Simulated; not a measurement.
# Atoms in ZnCl₂

ZnCl₂ (space group I4̄2d, No. 122), a = 5.600 Å and c = 9.925 Å. This is the relaxed structure, by PBEsol.

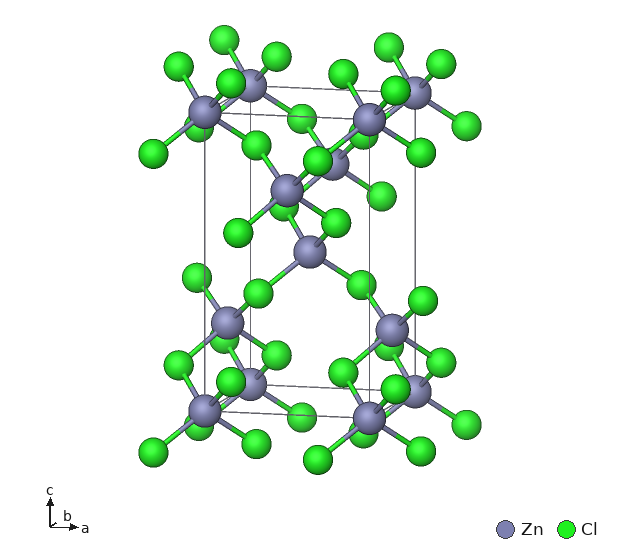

The frame is the conventional cell. Atoms beyond the cell are drawn where they complete the neighbours of those inside.

Each Zn has four Cl neighbours, 2.27 Å away, at the corners of a tetrahedron. The ZnCl₄ tetrahedra share corners with one another. Each Cl is bound to two Zn. Taken together, the bonds run through the whole crystal in three dimensions.

The conventional cell holds 4 formula units in 311.3 Å³, which makes a density of 2.91 g/cm³. Whether ZnCl₂ takes this structure at room conditions isn't tested here.

Measured cost: 5 s on 8 threads of Intel Xeon Platinum 8581C at 2.30GHz (Emerald Rapids), shared host (cell relaxation, PBEsol, ZnCl2, 6 atoms, k-mesh 7×7×7, cutoff 420 eV).
